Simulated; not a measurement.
Run report: CH5B2N, single-point calculation

The run: single-point calculation of CH5B2N. Method and program: RKS wB97M-V/def2-TZVPP.

The geometry comes from this level: PBE0-D4/def2-TZVP.

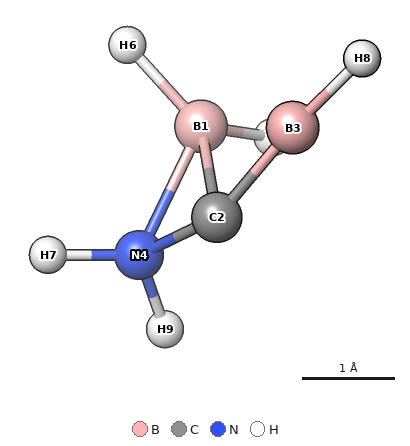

Fig. 1: The structure as given in the input (ball-and-stick view, seen at a tilt; atoms are numbered from 1 in the order of the input).

**Key numbers**

| quantity | value |
| --- | --- |
| outcome | converged |
| total energy | −3958.2140 eV |
| SCF solution under orbital rotations | stable |
| hardware | 2 threads of Arm Neoverse V2, 95 GiB of memory available, shared host |
| wall time | 8 s (CPU time 15 s) |
| peak memory | 0.47 GiB |

**The input**
```yaml
crystal:
  periodic: [false, false, false]
  atoms:
    - {symbol: B, position_ang: [-0.039353, 0.847804, 0.062248]}
    - {symbol: C, position_ang: [-0.526050, -0.750163, 0.462434]}
    - {symbol: B, position_ang: [0.773446, -0.978652, 0.293802]}
    - {symbol: N, position_ang: [-1.485231, 0.251545, 0.420015]}
    - {symbol: H, position_ang: [0.027583, 1.164766, -1.091608]}
    - {symbol: H, position_ang: [0.361046, 1.569727, 0.931065]}
    - {symbol: H, position_ang: [-1.899114, 0.536515, 1.301411]}
    - {symbol: H, position_ang: [1.873907, -1.372497, 0.191109]}
    - {symbol: H, position_ang: [-2.167982, 0.210000, -0.329313]}
basis:
  gaussian: {orbitals: def2-TZVPP}
hamiltonian: {xc: {name: wB97M-V}}
```

Run as:
```bash
dft run in.yaml --threads 2 --pin off --events-out ev --progress --plain --max-ram 4352MiB
```

**What the program printed**
```
Functional definition: wB97M-V
  name "wB97M-V"
  cite "Mardirossian & Head-Gordon, J. Chem. Phys. 144, 214110 (2016) doi:10.1063/1.4952647"
  cite "Becke, J. Chem. Phys. 107, 8554 (1997) doi:10.1063/1.475007"
  cite "Vydrov & Van Voorhis, J. Chem. Phys. 133, 244103 (2010) doi:10.1063/1.3521275"
  # Of w^i u^j: cxij and so on, Table III.
  parameter omega = 0.3/bohr
  parameter cx = 0.15
  parameter cx01 = 1.007
  parameter cx10 = 0.259
  parameter css00 = 0.443
  parameter css04 = -1.437
  parameter css10 = -4.535
  parameter css20 = -3.390
  parameter css43 = 4.278
  parameter cos00 = 1.000
  parameter cos10 = 1.358
  parameter cos20 = 2.924
  parameter cos21 = -8.812
  parameter cos60 = -1.390
  parameter cos61 = 9.142
  parameter b = 6.0
  parameter c = 0.01
  gx(w, u) = 1 - cx + cx01*u + cx10*w
  gss(w, u) = css00 + css04*u^4 + css10*w + css20*w^2 + css43*w^4*u^3
  gos(w, u) = cos00 + cos10*w + (cos20 + cos21*u)*w^2 + (cos60 + cos61*u)*w^6
  exchange = spin_sum(e_x_unif_sr(omega)*gx(b97_w, b97_u_x)) + cx*exact_x_sr(omega) + exact_x_lr(omega)
  correlation = spin_sum(e_c_pw_mod_same_spin*gss(b97_w, b97_u_same))
      + integral(e_c_pw_mod_opposite_spin*gos(b97_w_opposite, b97_u_opposite)) + vv10(b, c)
968 factors; their error is unknown
266 factors; integrals over basis functions are off by at most 1.4e-5 eV
mean field evaluation 1: about -3953.8009 eV, gradient 4.3e1 eV
mean field evaluation 2: about -3955.0507 eV, gradient 3.8e1 eV
mean field evaluation 4: about -3958.1988 eV, gradient 2.1e0 eV
mean field evaluation 8: about -3958.2181 eV, gradient 1.0e-1 eV
mean field evaluation 16: about -3958.2139 eV, gradient 2.6e-4 eV
mean field -3958.21393596 eV, -145.4616791726 hartree, gradient 6.3e-5 eV, S^2 0.000000; 0 other end points of the search recorded, 0 dependent functions left out
reference -3958.21398821 eV, -145.4616810928 hartree; 14, 14 occupied and 180, 180 virtual orbitals, 968 factors
Total energy: -3958.21398821 eV, -145.4616810928 hartree
```
